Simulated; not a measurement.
# C2H8B2: one molecule under many settings

Aim: run C2H8B2 under a spread of inputs, and see what each costs and gives.

Program: an electronic-structure code, Gaussian basis. Level of theory: the settings change from run to run. These are calculated values, not measurements.

### Step 1. The molecule

An earlier PBE0-D4 in a triple-zeta def2 set relaxation fixed the geometry.

SMILES `BCCB`, 12 atoms, charge 0, spin multiplicity 1.

Atoms are counted from 1 here; the program's logs count them from 0.

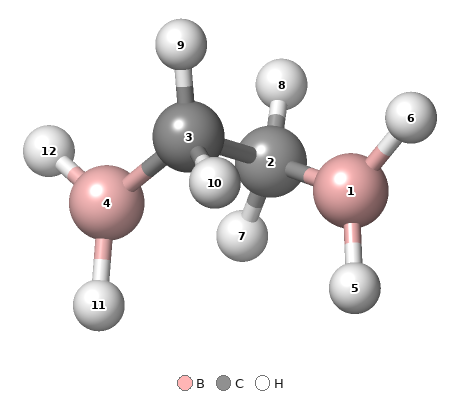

The geometry (boron pink, carbon grey, hydrogen white); atoms are numbered from 1 in the order of the file.

### Step 2. wB97X-V/cc-pVTZ-DK

This run has the search for lower states set to off.

Input file in.yaml:

```yaml
crystal:
  periodic: [false, false, false]
  atoms:
    - {symbol: B, position_ang: [-0.397160, 1.374886, -0.446778]}
    - {symbol: C, position_ang: [-0.839748, -0.047489, -0.068666]}
    - {symbol: C, position_ang: [0.579771, 0.023422, 0.630078]}
    - {symbol: B, position_ang: [0.638043, -1.371653, -0.012084]}
    - {symbol: H, position_ang: [0.183784, 1.549015, -1.477193]}
    - {symbol: H, position_ang: [-0.687589, 2.289286, 0.263821]}
    - {symbol: H, position_ang: [-0.877118, -0.776085, -0.903275]}
    - {symbol: H, position_ang: [-1.611067, -0.241219, 0.665922]}
    - {symbol: H, position_ang: [0.466765, 0.168930, 1.696915]}
    - {symbol: H, position_ang: [1.247178, 0.786334, 0.181355]}
    - {symbol: H, position_ang: [1.101021, -1.488869, -1.108204]}
    - {symbol: H, position_ang: [0.273219, -2.321760, 0.612108]}
basis:
  gaussian: {orbitals: cc-pVTZ-DK}
hamiltonian: {xc: {name: wB97X-V}}
scf: {lower_state_search: off}
output: {forces: true}
```

On the command line:

```
$ dft run in.yaml --threads 2 --pin off --events-out ev --progress --plain --max-ram 4352MiB
```

Output (excerpt; [...] marks lines left out):

```text
Functional definition: wB97X-V
  name "wB97X-V"
  cite "Mardirossian & Head-Gordon, Phys. Chem. Chem. Phys. 16, 9904 (2014) doi:10.1039/C3CP54374A"
  cite "Becke, J. Chem. Phys. 107, 8554 (1997) doi:10.1063/1.475007"
  cite "Vydrov & Van Voorhis, J. Chem. Phys. 133, 244103 (2010) doi:10.1063/1.3521275"
[...]
      + integral(e_c_pw_opposite_spin*poly(b97_u_opposite, cos0, cos1)) + vv10(b, c)
[...]
1236 factors; their error is unknown
324 factors; integrals over basis functions are off by at most 1.2e-5 eV
[...]
mean field -3557.31644312 eV, -130.7289680491 hartree, gradient 3.1e-6 eV, S^2 0.000000; 0 other end points of the search recorded, 0 dependent functions left out
[...]
reference -3557.31644099 eV, -130.7289679708 hartree; 15, 15 occupied and 217, 217 virtual orbitals, 1236 factors
Total energy: -3557.31644099 eV, -130.7289679708 hartree
Relativity: scalar
Atom 0 at    -0.397160     1.374886    -0.446778 Å, force    -0.079417     0.160890    -0.099795 eV/Å
Atom 1 at    -0.839748    -0.047489    -0.068666 Å, force    -0.209650    -0.018325    -0.082030 eV/Å
Atom 2 at     0.579771     0.023422     0.630078 Å, force     0.192871     0.017387     0.116671 eV/Å
Atom 3 at     0.638043    -1.371653    -0.012084 Å, force     0.130862    -0.158000    -0.005122 eV/Å
Atom 4 at     0.183784     1.549015    -1.477193 Å, force    -0.005538     0.011082    -0.010865 eV/Å
Atom 5 at    -0.687589     2.289286     0.263821 Å, force     0.012582     0.012140     0.001344 eV/Å
Atom 6 at    -0.877118    -0.776085    -0.903275 Å, force    -0.024665     0.017301     0.037918 eV/Å
Atom 7 at    -1.611067    -0.241219     0.665922 Å, force    -0.013036     0.019417     0.001818 eV/Å
Atom 8 at     0.466765     0.168930     1.696915 Å, force     0.006974    -0.019687     0.010577 eV/Å
Atom 9 at     1.247178     0.786334     0.181355 Å, force    -0.014711    -0.019388     0.041879 eV/Å
Atom 10 at     1.101021    -1.488869    -1.108204 Å, force     0.012258    -0.010776    -0.002762 eV/Å
Atom 11 at     0.273219    -2.321760     0.612108 Å, force    -0.008531    -0.012040    -0.009633 eV/Å
Dipole moment:    -0.080991    -0.004424     0.164996 e Å
Checks for a lower state left out: stability, starts, cluster_reference, orbital_swaps, neighbouring_geometries, increment
```

It took 12 s on 2 threads of Arm Neoverse V1, shared host; peak memory 0.66 GiB.

Largest force 0.226 eV/Å, dipole 0.88 D.

### Step 3. CAM-B3LYP/cc-pVTZ-DK

Set apart from the defaults: density fitting with def2-universal-jkfit, D3(BJ) dispersion, the search for lower states set to full.

Edit in.yaml of step 2 so:

```diff
@@ -16,5 +16,5 @@
 basis:
-  gaussian: {orbitals: cc-pVTZ-DK}
-hamiltonian: {xc: {name: wB97X-V}}
-scf: {lower_state_search: off}
+  gaussian: {orbitals: cc-pVTZ-DK, fitting: {mean_field: def2-universal-jkfit}}
+hamiltonian: {xc: {name: CAM-B3LYP}, dispersion: d3bj}
+scf: {lower_state_search: full}
 output: {forces: true}
```

The command is unchanged.

Output (excerpt; [...] marks lines left out):

```text
Functional definition: CAM-B3LYP
  name "CAM-B3LYP"
  cite "Yanai, Tew & Handy, Chem. Phys. Lett. 393, 51 (2004) doi:10.1016/j.cplett.2004.06.011"
  cite "Iikura, Tsuneda, Yanai & Hirao, J. Chem. Phys. 115, 3540 (2001) doi:10.1063/1.1383587"
  cite "Becke, Phys. Rev. A 38, 3098 (1988) doi:10.1103/PhysRevA.38.3098"
  cite "Lee, Yang & Parr, Phys. Rev. B 37, 785 (1988) doi:10.1103/PhysRevB.37.785"
  cite "Vosko, Wilk & Nusair, Can. J. Phys. 58, 1200 (1980) doi:10.1139/p80-159"
[...]
  # Exact exchange under (alpha + beta erf(omega r))/r, Becke's under what is left of 1/r.
[...]
444 factors; integrals over basis functions are off by at most 9.5e-1 eV
444 factors; integrals over basis functions are off by at most 1.7e-6 eV
[...]
mean field -3555.80636858 eV, -130.6734738332 hartree, gradient 8.4e-5 eV, S^2 0.000000; 0 other end points of the search recorded, 0 dependent functions left out
[...]
Atom 2 at     0.579771     0.023422     0.630078 Å, force     0.188761    -0.161715     0.029769 eV/Å
Atom 3 at     0.638043    -1.371653    -0.012084 Å, force     0.204710    -0.111121     0.066423 eV/Å
Atom 4 at     0.183784     1.549015    -1.477193 Å, force    -0.091760    -0.008569     0.143110 eV/Å
Atom 5 at    -0.687589     2.289286     0.263821 Å, force     0.053418    -0.115928    -0.107706 eV/Å
Atom 6 at    -0.877118    -0.776085    -0.903275 Å, force    -0.040488     0.133392     0.148511 eV/Å
Atom 7 at    -1.611067    -0.241219     0.665922 Å, force     0.075424     0.046099    -0.094401 eV/Å
Atom 8 at     0.466765     0.168930     1.696915 Å, force     0.029494    -0.040317    -0.119281 eV/Å
Atom 9 at     1.247178     0.786334     0.181355 Å, force    -0.090024    -0.140443     0.116924 eV/Å
Atom 10 at     1.101021    -1.488869    -1.108204 Å, force    -0.057152     0.000390     0.160292 eV/Å
Atom 11 at     0.273219    -2.321760     0.612108 Å, force     0.050001     0.121446    -0.103000 eV/Å
Dipole moment:    -0.080554    -0.004400     0.164106 e Å
```

Wall time 4.2 s (2 threads of Arm Neoverse V1, shared host); peak memory 0.45 GiB.

Largest force 0.250 eV/Å, dipole 0.88 D.

### Step 4. PBE0-DH/6-31G

This run has charge +1, multiplicity 2, high accuracy.

Edit in.yaml of step 3 so:

```diff
@@ -16,5 +16,7 @@
 basis:
-  gaussian: {orbitals: cc-pVTZ-DK, fitting: {mean_field: def2-universal-jkfit}}
-hamiltonian: {xc: {name: CAM-B3LYP}, dispersion: d3bj}
-scf: {lower_state_search: full}
+  gaussian: {orbitals: 6-31G}
+total_charge: 1
+magnetization: {spin_polarized: true, initial_magnetization: 1}
+hamiltonian: {xc: {name: PBE0-DH}}
+accuracy: high
 output: {forces: true}
```

Same command.

Output (excerpt; [...] marks lines left out):

```text
Functional definition: PBE0-DH
  name "PBE0-DH"
  cite "Brémond & Adamo, J. Chem. Phys. 135, 024106 (2011) doi:10.1063/1.3604569"
  cite "Perdew, Burke & Ernzerhof, Phys. Rev. Lett. 77, 3865 (1996) doi:10.1103/PhysRevLett.77.3865"
[...]
1471 factors; integrals over basis functions are off by at most 3.1e-9 eV
[...]
mean field -3537.12232210 eV, -129.9868477897 hartree, gradient 8.0e-8 eV, S^2 0.758546; 5 other end points of the search recorded, 0 dependent functions left out
4 core orbitals not correlated: weight in the atoms' cores, before any rotation towards them, 1.000 or more for the frozen orbitals, at most 0.000 for the correlated occupied ones
reference -3537.12232345 eV, -129.9868478392 hartree; 11, 10 occupied and 37, 38 virtual orbitals, 1471 factors
second order -9.68737818 eV of doubles, -0.00000000 eV of singles
[...]
Atom 2 at     0.579771     0.023422     0.630078 Å, force    -0.504066     3.425169     0.919493 eV/Å
Atom 3 at     0.638043    -1.371653    -0.012084 Å, force     0.025067    -3.392273    -1.211519 eV/Å
Atom 4 at     0.183784     1.549015    -1.477193 Å, force    -0.454829    -0.317179    -0.039357 eV/Å
Atom 5 at    -0.687589     2.289286     0.263821 Å, force     0.037869    -0.311908    -0.151341 eV/Å
Atom 6 at    -0.877118    -0.776085    -0.903275 Å, force    -0.480344     0.444364    -0.201058 eV/Å
Atom 7 at    -1.611067    -0.241219     0.665922 Å, force    -0.224116     0.139830    -0.102158 eV/Å
Atom 8 at     0.466765     0.168930     1.696915 Å, force     0.220836    -0.139898     0.108772 eV/Å
Atom 9 at     1.247178     0.786334     0.181355 Å, force     0.462087    -0.445307     0.237833 eV/Å
Atom 10 at     1.101021    -1.488869    -1.108204 Å, force     0.302710     0.308836     0.349235 eV/Å
Atom 11 at     0.273219    -2.321760     0.612108 Å, force     0.089909     0.318763    -0.108852 eV/Å
Dipole moment:    -0.065704    -0.003586     0.133858 e Å
```

Run time: 16 s. Hardware: 2 threads of Arm Neoverse V1, shared host; peak memory 0.28 GiB.

Largest force 3.602 eV/Å, ⟨S²⟩ 0.759.

### Step 5. wB97/STO-3G

Set apart from the defaults: multiplicity 3, restricted open-shell orbitals, density fitting with cc-pVTZ-jkfit.

Edit in.yaml of step 4 so:

```diff
@@ -16,7 +16,5 @@
 basis:
-  gaussian: {orbitals: 6-31G}
-total_charge: 1
-magnetization: {spin_polarized: true, initial_magnetization: 1}
-hamiltonian: {xc: {name: PBE0-DH}}
-accuracy: high
+  gaussian: {orbitals: STO-3G, fitting: {mean_field: cc-pVTZ-jkfit}}
+magnetization: {spin_polarized: false, initial_magnetization: 2}
+hamiltonian: {xc: {name: wB97}}
 output: {forces: true}
```

The command is unchanged.

Output (excerpt; [...] marks lines left out):

```text
Functional definition: wB97
  name "wB97"
  cite "Chai & Head-Gordon, J. Chem. Phys. 128, 084106 (2008) doi:10.1063/1.2834918"
  cite "Becke, J. Chem. Phys. 107, 8554 (1997) doi:10.1063/1.475007"
[...]
  # The coefficients of nought are those of the uniform gas.
[...]
      + integral(e_c_pw_opposite_spin*poly(b97_u_opposite, 1, cos1, cos2, cos3, cos4))
556 factors; integrals over basis functions are off by at most 8.0e-4 eV
556 factors; integrals over basis functions are off by at most 3.5e-7 eV
[...]
mean field -3504.87836857 eV, -128.8019043531 hartree, gradient 3.5e-5 eV, S^2 2.000000; 6 other end points of the search recorded, 0 dependent functions left out
[...]
reference -3504.87836246 eV, -128.8019041286 hartree; 16, 14 occupied and 12, 14 virtual orbitals, 556 factors
Total energy: -3504.87836246 eV, -128.8019041286 hartree
[...]
Atom 2 at     0.579771     0.023422     0.630078 Å, force    -0.030351     4.291454     0.230875 eV/Å
Atom 3 at     0.638043    -1.371653    -0.012084 Å, force     1.059770    -5.624954    -1.103797 eV/Å
Atom 4 at     0.183784     1.549015    -1.477193 Å, force    -0.807329    -0.478807     0.615593 eV/Å
Atom 5 at    -0.687589     2.289286     0.263821 Å, force     0.246612    -0.910311    -0.408931 eV/Å
Atom 6 at    -0.877118    -0.776085    -0.903275 Å, force    -1.089466     1.050186    -0.444314 eV/Å
Atom 7 at    -1.611067    -0.241219     0.665922 Å, force    -0.644927    -0.102420     0.441743 eV/Å
Atom 8 at     0.466765     0.168930     1.696915 Å, force     0.043130     0.069701     0.784108 eV/Å
Atom 9 at     1.247178     0.786334     0.181355 Å, force     1.040001    -1.052829     0.544825 eV/Å
Atom 10 at     1.101021    -1.488869    -1.108204 Å, force    -0.002923     0.434570     1.034879 eV/Å
Atom 11 at     0.273219    -2.321760     0.612108 Å, force     0.153214     0.931969    -0.405422 eV/Å
Dipole moment:    -0.168161    -0.009172     0.342564 e Å
```

Run time: 5.5 s. Hardware: 2 threads of Arm Neoverse V1, shared host.

Largest force 5.829 eV/Å, dipole 1.83 D.

(Continued in part 2 of 2.)
